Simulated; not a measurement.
# How the atoms sit in MgSe

MgSe (space group Fm3̄m, No. 225), a = 5.391 Å. The picture shows the structure after relaxing cell and atoms with LDA.

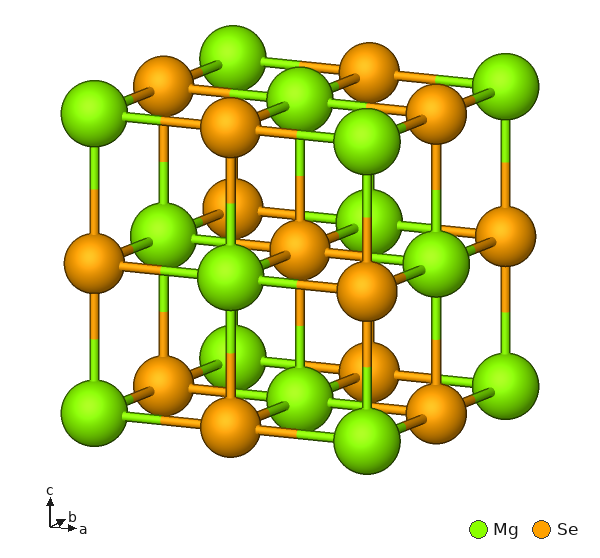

The picture shows more atoms than one cell owns: a corner is shared by eight cells, an edge by four and a face by two. That gives:

| element | place | drawn | share of each | atoms |
| --- | --- | --- | --- | --- |
| Mg | at a corner | 8 | 1/8 | 1 |
| Mg | on a face | 6 | 1/2 | 3 |
| Se | on an edge | 12 | 1/4 | 3 |
| Se | inside | 1 | 1 | 1 |

So the cell holds 4 Mg and 4 Se, which is four formula units of MgSe.

Its volume is 156.72 Å³ and the atoms in it weigh 413.10 u, so the density is 413.10 × 1.6605 / 156.72 = 4.38 g/cm³.

Measured cost: 3.5 s on 4 threads of Arm Neoverse N1, shared host (cell relaxation, LDA, MgSe, 2 atoms, k-mesh 8×8×8, cutoff 420 eV).
